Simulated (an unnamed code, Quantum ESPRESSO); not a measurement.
# AlN (P6_3mc): what goes wrong in a phonon run

Aim: a sound run on AlN (P6_3mc), then inputs with one fault each.

Method: DFT LDA, scalar-relativistic, plane waves, PseudoDojo norm-conserving pseudopotentials, in Quantum ESPRESSO 7.5.

The database entry behind the starting cell differs from later determinations by our own check (inner coordinate u about 0.002 short), so it need not match the best structure at ambient conditions.

## Step 1: The structure

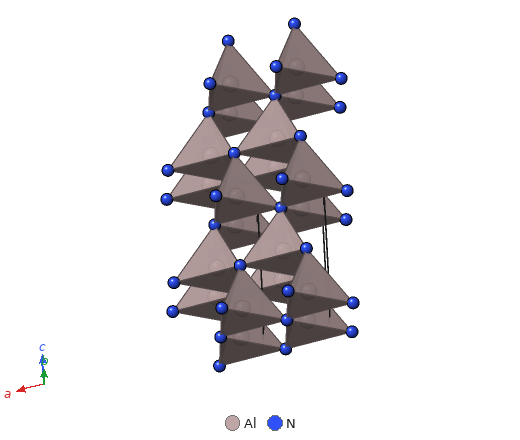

The cell as given, from a free direction (aluminium light grey, nitrogen blue). 2×2×2 cells are drawn. Some periodic images of atoms are drawn too.

## Step 2: Ground state

The response is built on this ground state, so it is converged far tighter than an energy would need. With a gap, occupations are fixed, which also allows the response to an electric field.

scf.in

```
&CONTROL
  calculation = 'scf'
  prefix      = 'x'
  outdir      = './tmp'
  pseudo_dir  = './pseudo'
  tprnfor     = .true.
  tstress     = .true.
/
&SYSTEM
  ibrav       = 4
  celldm(1)   = 5.82025074
  celldm(3)   = 1.60044784
  nat         = 4
  ntyp        = 2
  ecutwfc     = 72.0
  occupations = 'fixed'
  nbnd        = 10
/
&ELECTRONS
  conv_thr         = 1.0d-12
  mixing_beta      = 0.7
  electron_maxstep = 100
/
ATOMIC_SPECIES
 Al     26.9815  Al.upf
 N      14.0070  N.upf
ATOMIC_POSITIONS crystal
 Al     0.333333333   0.666666667  -0.000996343
 Al     0.666666667   0.333333333   0.499003657
 N      0.333333333   0.666666667   0.380996343
 N      0.666666667   0.333333333   0.880996343
K_POINTS automatic
 9 9 4 0 0 0
```

Started as:

```
$ OMP_NUM_THREADS=1 mpirun -n 4 pw.x -nk 4 -in scf.in > scf.out
```

What it wrote:

```text
[banners, grids, parts of the stress and lines that vanish by symmetry left out]
Program PWSCF v.7.5
     bravais-lattice index     =            4
     lattice parameter (alat)  =       5.8203  a.u.
[...]
kinetic-energy cutoff     =      72.0000  Ry
     charge density cutoff     =     288.0000  Ry
     scf convergence threshold =      1.0E-12
[...]
Exchange-correlation= SLA  PW   NOGX NOGC
                           (   1   4   0   0   0   0   0)
[...]
12 Sym. Ops. (no inversion) found ( 6 have fractional translation)
[...]
number of k points=    36
[...]
End of self-consistent calculation
[...]
highest occupied, lowest unoccupied level (ev):     7.1618   11.6729
!    total energy              =     -51.37433621 Ry
[...]
convergence has been achieved in  18 iterations
[...]
atom    1 type  1   force =     0.00000000    0.00000000   -0.00001116
     atom    2 type  1   force =    -0.00000000   -0.00000000   -0.00001116
     atom    3 type  2   force =    -0.00000000   -0.00000000    0.00001116
     atom    4 type  2   force =     0.00000000    0.00000000    0.00001116
     Total force =     0.000022     Total SCF correction =     0.000000
[...]
total   stress  (Ry/bohr**3)                   (kbar)     P=       -0.03
[...]
XML data file, charge density, pseudopotentials, collected wavefunctions

   JOB DONE.
```

Elapsed: 6.5 s, on 4 MPI ranks of Arm Neoverse V2, shared host; 26 s of CPU time.

This step gave:

* volume per atom: 10.12 Å³
* pressure: -0.003333 GPa
* gap on the k-mesh: 4.511 eV

The cell stands at -0.0033 GPa, close enough for phonons.

## Step 3: Zone-centre response

At q = 0 one unit cell holds all displacements; symmetry groups them into irreducible representations that are solved one by one. The response to a field gives ε∞ and the Born charges, which polar modes need.

ph.in

```
phonons
&INPUTPH
  prefix = 'x'
  outdir = './tmp'
  fildyn = 'g.dyn'
  tr2_ph = 1.0d-18
  epsil  = .true.
/
0.000000000000 0.000000000000 0.000000000000
```

Started as:

```
$ OMP_NUM_THREADS=1 mpirun -n 4 ph.x -nk 4 -in ph.in > ph.out
```

What it wrote:

```text
[banners, grids, parts of the stress and lines that vanish by symmetry left out]
[banner, memory and clock lines left out]
Program PHONON v.7.5

     ./tmp/x.save/

     IMPORTANT: XC functional enforced from input :
     Exchange-correlation= PW
                           (   1   4   0   0   0   0   0)
     Any further DFT definition will be discarded
     Please, verify this is what you really want

     G-vector sticks info

     Reading collected, re-writing distributed wavefunctions in ./tmp/

     Number and degeneracy of irreps per q-point
       N         xq(1)         xq(2)         xq(3)   N irreps
       1   0.000000000   0.000000000   0.000000000       8
        1   1   1   1   2   2   2   2

     Calculation of q =    0.0000000   0.0000000   0.0000000

     phonons

     bravais-lattice index     =            4
     lattice parameter (alat)  =       5.8203  a.u.
     unit-cell volume          =     273.2733 (a.u.)^3
     number of atoms/cell      =            4
     number of atomic types    =            2
     kinetic-energy cut-off    =      72.0000  Ry
     charge density cut-off    =     288.0000  Ry
     convergence threshold     =      1.0E-18
     beta                      =       0.7000
     number of iterations used =            4
     Exchange-correlation= PW
                           (   1   4   0   0   0   0   0)

     celldm(1)=    5.82025  celldm(2)=    0.00000  celldm(3)=    1.60045
     celldm(4)=    0.00000  celldm(5)=    0.00000  celldm(6)=    0.00000

     crystal axes: (cart. coord. in units of alat)
               a(1) = (  1.0000  0.0000  0.0000 )
               a(2) = ( -0.5000  0.8660  0.0000 )
               a(3) = (  0.0000  0.0000  1.6004 )

     reciprocal axes: (cart. coord. in units 2 pi/alat)
               b(1) = (  1.0000  0.5774 -0.0000 )
               b(2) = (  0.0000  1.1547  0.0000 )
               b(3) = (  0.0000 -0.0000  0.6248 )

     Atoms inside the unit cell:

     Cartesian axes

     site n.  atom      mass           positions (alat units)
        1  Al     26.9815   tau(    1) = (   -0.00000    0.57735   -0.00159  )
        2  Al     26.9815   tau(    2) = (    0.50000    0.28868    0.79863  )
        3  N      14.0070   tau(    3) = (   -0.00000    0.57735    0.60976  )
        4  N      14.0070   tau(    4) = (    0.50000    0.28868    1.40999  )

     Computing dynamical matrix for
                    q = (   0.0000000   0.0000000   0.0000000 )

     13 Sym.Ops. (with q -> -q+G )

     G cutoff =  247.1247  (  22515 G-vectors)     FFT grid: ( 32, 32, 54)
     number of k points=    36
                       cart. coord. in units 2pi/alat
        k(    1) = (   0.0000000   0.0000000   0.0000000), wk =   0.0061728
        k(    2) = (   0.0000000   0.0000000   0.1562063), wk =   0.0123457
        k(    3) = (   0.0000000   0.0000000  -0.3124126), wk =   0.0061728
        [... further k-points left out ...]

     PseudoPot. # 1 for Al read from file:
     ./pseudo/Al.upf
     Pseudo is Norm-conserving + core correction, Zval =  3.0
     Using radial grid of 1854 points,  6 beta functions with:
                l(1) =   0
                l(2) =   0
                l(3) =   1
                l(4) =   1
                l(5) =   2
                l(6) =   2

     PseudoPot. # 2 for N  read from file:
     ./pseudo/N.upf
     Pseudo is Norm-conserving + core correction, Zval =  5.0
     Using radial grid of 1058 points,  4 beta functions with:
                l(1) =   0
                l(2) =   0
                l(3) =   1
                l(4) =   1

     Mode symmetry, C_6v (6mm)  point group:

     Electric field:
     Dielectric constant
     Born effective charges as d Force / d E

     Atomic displacements:
     There are    8 irreducible representations

     Representation     1      1 modes -  To be done

     Representation     2      1 modes -  To be done

     Representation     3      1 modes -  To be done

     Representation     4      1 modes -  To be done

     Representation     5      2 modes -  To be done

     Representation     6      2 modes -  To be done

     Representation     7      2 modes -  To be done

     Representation     8      2 modes -  To be done

     Alpha used in Ewald sum =   2.8000

     Electric Fields Calculation

      iter #   1   av.it.:   7.3
      thresh= 1.000E-02 alpha_mix =  0.700 |ddv_scf|^2 =  5.895E-08

      iter #   2   av.it.:  12.6
      thresh= 2.428E-05 alpha_mix =  0.700 |ddv_scf|^2 =  7.375E-10

      iter #   3   av.it.:  13.1
      thresh= 2.716E-06 alpha_mix =  0.700 |ddv_scf|^2 =  2.427E-10

      iter #   4   av.it.:  12.1
      thresh= 1.558E-06 alpha_mix =  0.700 |ddv_scf|^2 =  2.745E-11

      iter #   5   av.it.:  12.5
      thresh= 5.239E-07 alpha_mix =  0.700 |ddv_scf|^2 =  1.318E-13

      iter #   6   av.it.:  12.2
      thresh= 3.631E-08 alpha_mix =  0.700 |ddv_scf|^2 =  6.165E-16

      iter #   7   av.it.:  12.5
      thresh= 2.483E-09 alpha_mix =  0.700 |ddv_scf|^2 =  1.404E-17

      iter #   8   av.it.:  12.6
      thresh= 3.747E-10 alpha_mix =  0.700 |ddv_scf|^2 =  4.881E-20

     End of electric fields calculation

          Dielectric constant in cartesian axis

          (       4.343472360      -0.000000000       0.000000000 )
          (      -0.000000000       4.343472360       0.000000000 )
          (       0.000000000       0.000000000       4.558686214 )

          Effective charges (d Force / dE) in cartesian axis without acoustic sum rule applied (asr)

           atom    1  Al    Mean Z*:        2.56210
      Ex  (        2.50800        0.00000        0.00000 )
      Ey  (        0.00000        2.50800       -0.00000 )
      Ez  (        0.00000        0.00000        2.67030 )
           atom    2  Al    Mean Z*:        2.56210
      Ex  (        2.50800        0.00000        0.00000 )
      Ey  (        0.00000        2.50800        0.00000 )
      Ez  (        0.00000       -0.00000        2.67030 )
           atom    3  N     Mean Z*:       -2.56167
      Ex  (       -2.50802        0.00000        0.00000 )
      Ey  (        0.00000       -2.50802        0.00000 )
      Ez  (        0.00000        0.00000       -2.66897 )
           atom    4  N     Mean Z*:       -2.56167
      Ex  (       -2.50802        0.00000        0.00000 )
      Ey  (        0.00000       -2.50802        0.00000 )
      Ez  (       -0.00000        0.00000       -2.66897 )

          Effective charges Sum: Mean:        0.00087
             -0.00002        0.00000       -0.00000
              0.00000       -0.00002        0.00000
              0.00000        0.00000        0.00265

          Effective charges (d Force / dE) in cartesian axis with asr applied:
           atom    1  Al    Mean Z*:        2.56188
      E*x (        2.50801       -0.00000       -0.00000 )
      E*y (       -0.00000        2.50801       -0.00000 )
      E*z (        0.00000       -0.00000        2.66963 )
           atom    2  Al    Mean Z*:        2.56188
      E*x (        2.50801       -0.00000       -0.00000 )
      E*y (       -0.00000        2.50801       -0.00000 )
      E*z (        0.00000       -0.00000        2.66963 )
           atom    3  N     Mean Z*:       -2.56188
      E*x (       -2.50801        0.00000       -0.00000 )
      E*y (        0.00000       -2.50801        0.00000 )
      E*z (        0.00000        0.00000       -2.66963 )
           atom    4  N     Mean Z*:       -2.56188
      E*x (       -2.50801       -0.00000        0.00000 )
      E*y (        0.00000       -2.50801        0.00000 )
      E*z (       -0.00000        0.00000       -2.66963 )

     Representation #   1 mode #   1

     Self-consistent Calculation

      iter #   1   av.it.:   7.2
      thresh= 1.000E-02 alpha_mix =  0.700 |ddv_scf|^2 =  2.076E-06

      iter #   2   av.it.:  11.3
      thresh= 1.441E-04 alpha_mix =  0.700 |ddv_scf|^2 =  1.808E-08

      iter #   3   av.it.:  11.5
      thresh= 1.344E-05 alpha_mix =  0.700 |ddv_scf|^2 =  3.802E-10

      iter #   4   av.it.:  11.9
      thresh= 1.950E-06 alpha_mix =  0.700 |ddv_scf|^2 =  9.699E-11

      iter #   5   av.it.:  11.4
      thresh= 9.848E-07 alpha_mix =  0.700 |ddv_scf|^2 =  1.140E-12

      iter #   6   av.it.:  11.4
      thresh= 1.068E-07 alpha_mix =  0.700 |ddv_scf|^2 =  2.548E-15

[...]
End of self-consistent calculation

     Convergence has been achieved

     Representation #   2 mode #   2

     Self-consistent Calculation

[...]
End of self-consistent calculation

     Convergence has been achieved

     Representation #   3 mode #   3

     Self-consistent Calculation

[...]
End of self-consistent calculation

     Convergence has been achieved

     Representation #   4 mode #   4

     Self-consistent Calculation

[...]
End of self-consistent calculation

     Convergence has been achieved

     Representation #   5 modes #   5   6

     Self-consistent Calculation

[...]
End of self-consistent calculation

     Convergence has been achieved

     Representation #   6 modes #   7   8

     Self-consistent Calculation

[...]
End of self-consistent calculation

     Convergence has been achieved

     Representation #   7 modes #   9  10

     Self-consistent Calculation

[...]
End of self-consistent calculation

     Convergence has been achieved

     Representation #   8 modes #  11  12

     Self-consistent Calculation

      iter #   1   av.it.:   7.4
      thresh= 1.000E-02 alpha_mix =  0.700 |ddv_scf|^2 =  6.762E-07

      iter #   2   av.it.:  12.3
      thresh= 8.223E-05 alpha_mix =  0.700 |ddv_scf|^2 =  9.645E-09

      iter #   3   av.it.:  12.4
      thresh= 9.821E-06 alpha_mix =  0.700 |ddv_scf|^2 =  7.712E-11

      iter #   4   av.it.:  12.4
      thresh= 8.782E-07 alpha_mix =  0.700 |ddv_scf|^2 =  6.787E-13

      iter #   5   av.it.:  12.1
      thresh= 8.238E-08 alpha_mix =  0.700 |ddv_scf|^2 =  3.807E-15

      iter #   6   av.it.:  12.2
      thresh= 6.170E-09 alpha_mix =  0.700 |ddv_scf|^2 =  1.996E-17

      iter #   7   av.it.:  12.3
      thresh= 4.467E-10 alpha_mix =  0.700 |ddv_scf|^2 =  5.721E-19

     End of self-consistent calculation

     Convergence has been achieved

     Number of q in the star =    1
     List of q in the star:
          1   0.000000000   0.000000000   0.000000000

          Dielectric constant in cartesian axis

          (       4.343472360      -0.000000000       0.000000000 )
          (      -0.000000000       4.343472360       0.000000000 )
          (       0.000000000       0.000000000       4.558686214 )

          Effective charges (d Force / dE) in cartesian axis without acoustic sum rule applied (asr)

           atom    1  Al    Mean Z*:        2.56210
      Ex  (        2.50800        0.00000        0.00000 )
      Ey  (        0.00000        2.50800       -0.00000 )
      Ez  (        0.00000        0.00000        2.67030 )
           atom    2  Al    Mean Z*:        2.56210
      Ex  (        2.50800        0.00000        0.00000 )
      Ey  (        0.00000        2.50800        0.00000 )
      Ez  (        0.00000       -0.00000        2.67030 )
           atom    3  N     Mean Z*:       -2.56167
      Ex  (       -2.50802        0.00000        0.00000 )
      Ey  (        0.00000       -2.50802        0.00000 )
      Ez  (        0.00000        0.00000       -2.66897 )
           atom    4  N     Mean Z*:       -2.56167
      Ex  (       -2.50802        0.00000        0.00000 )
      Ey  (        0.00000       -2.50802        0.00000 )
      Ez  (       -0.00000        0.00000       -2.66897 )

          Effective charges Sum: Mean:        0.00087
             -0.00002        0.00000       -0.00000
              0.00000       -0.00002        0.00000
              0.00000        0.00000        0.00265

          Effective charges (d Force / dE) in cartesian axis with asr applied:
           atom    1  Al    Mean Z*:        2.56188
      E*x (        2.50801       -0.00000       -0.00000 )
      E*y (       -0.00000        2.50801       -0.00000 )
      E*z (        0.00000       -0.00000        2.66963 )
           atom    2  Al    Mean Z*:        2.56188
      E*x (        2.50801       -0.00000       -0.00000 )
      E*y (       -0.00000        2.50801       -0.00000 )
      E*z (        0.00000       -0.00000        2.66963 )
           atom    3  N     Mean Z*:       -2.56188
      E*x (       -2.50801        0.00000       -0.00000 )
      E*y (        0.00000       -2.50801        0.00000 )
      E*z (        0.00000        0.00000       -2.66963 )
           atom    4  N     Mean Z*:       -2.56188
      E*x (       -2.50801       -0.00000        0.00000 )
      E*y (        0.00000       -2.50801        0.00000 )
      E*z (       -0.00000        0.00000       -2.66963 )

     Diagonalizing the dynamical matrix

     q = (    0.000000000   0.000000000   0.000000000 )

 **************************************************************************
     freq (    1) =       0.022648 [THz] =       0.755443 [cm-1]
     freq (    2) =       0.025545 [THz] =       0.852092 [cm-1]
     freq (    3) =       0.025545 [THz] =       0.852092 [cm-1]
     freq (    4) =       7.242425 [THz] =     241.581294 [cm-1]
     freq (    5) =       7.242425 [THz] =     241.581294 [cm-1]
     freq (    6) =      16.659977 [THz] =     555.717015 [cm-1]
     freq (    7) =      18.789854 [THz] =     626.762079 [cm-1]
     freq (    8) =      20.232438 [THz] =     674.881486 [cm-1]
     freq (    9) =      20.232438 [THz] =     674.881486 [cm-1]
     freq (   10) =      20.543371 [THz] =     685.253107 [cm-1]
     freq (   11) =      20.543371 [THz] =     685.253107 [cm-1]
     freq (   12) =      22.119038 [THz] =     737.811688 [cm-1]
 **************************************************************************

     Mode symmetry, C_6v (6mm)  point group:

     freq (   1-   1) =          0.8  [cm-1]   --> A_1             I+R
     freq (   2-   3) =          0.9  [cm-1]   --> E_1             I+R
     freq (   4-   5) =        241.6  [cm-1]   --> E_2             R
     freq (   6-   6) =        555.7  [cm-1]   --> B_1
     freq (   7-   7) =        626.8  [cm-1]   --> A_1             I+R
     freq (   8-   9) =        674.9  [cm-1]   --> E_2             R
     freq (  10-  11) =        685.3  [cm-1]   --> E_1             I+R
     freq (  12-  12) =        737.8  [cm-1]   --> B_1
```

Wall time 99 s (4 MPI ranks); 6.6 min of CPU time.

Read from the output:

```
miss of the charge sum rule                                       : 0.002660 e
largest acoustic frequency at the zone centre before the sum rule : 0.85 cm⁻¹
highest optical zone-centre mode (no LO-TO term)                  : 737.8 cm⁻¹
lowest optical zone-centre mode                                   : 241.6 cm⁻¹
mean high-frequency dielectric constant                           : 4.415
largest Born charge in size (third of the trace)                  : 2.562 e
```

Born charge (rows field, columns displacement), before the sum rule (e), principal values of the symmetric part by kind of site:

```tsv
atom	atoms with these values	low	middle	high	mean
Al1	2	2.51	2.51	2.67	2.56
N3	2	-2.67	-2.51	-2.51	-2.56
```

In full for N3:

```
-2.51  0.00  0.00
 0.00 -2.51  0.00
 0.00  0.00 -2.67
```

High-frequency dielectric tensor:

```
4.34 0.00 0.00
0.00 4.34 0.00
0.00 0.00 4.56
```

The acoustic modes at Γ come out as far as 0.8 cm⁻¹ from zero, where they should vanish, a small numerical error; the Born charges miss their sum rule by 0.0027 e, which is good.

## Step 4: Ground state: a potential file that isn't there

scf.in: that of step 2 with these lines changed.

```diff
@@ -19,8 +19,8 @@
 &ELECTRONS
-  conv_thr         = 1.0d-12
+  conv_thr         = 1.0d-10
   mixing_beta      = 0.7
-  electron_maxstep = 100
+  electron_maxstep = 60
 /
 ATOMIC_SPECIES
- Al     26.9815  Al.upf
+ Al     26.9815  Al.UPF
  N      14.0070  N.upf
```

Started as:

```
$ OMP_NUM_THREADS=1 mpirun -n 4 pw.x -nk 4 -in scf.in > scf.out
```

What it wrote:

```text
[banner, memory and clock lines left out]
Program PWSCF v.7.5

 %%%%%%%%%%%%%%%%%%%%%%%%%%%%%%%%%%%%%%%%%%%%%%%%%%%%%%%%%%%%%%%%%%%%%%%%%%%%%%
     Error in routine readpp (1):
     file ./pseudo/Al.UPF not found
 %%%%%%%%%%%%%%%%%%%%%%%%%%%%%%%%%%%%%%%%%%%%%%%%%%%%%%%%%%%%%%%%%%%%%%%%%%%%%%

     stopping ...
```

The job ended after 0.51 s (4 MPI ranks).

The program refused the input: “Error in routine readpp (1): file ./pseudo/Al.UPF not found”.

The fault: a potential file that isn't there.

File names are case-sensitive and are looked up in pseudo_dir.

## Step 5: What came out

* A potential file that isn't there (pw.x): refused: Error in routine readpp (1): file ./pseudo/Al.UPF not found

In words: An error message ends the chain for a potential file that isn't there.

[Host names and launcher messages were left out of these logs when they were recorded.]

[Logs are printed without paths, hosts, clocks, repeated set-up lines and the standing remarks that a program may print on its own settings, such as how far it seeks lower states.]

[Hosts, paths, dates, database ids (printed as entryN), source tags and the programs' standing remarks are cut or masked in the printed files.]
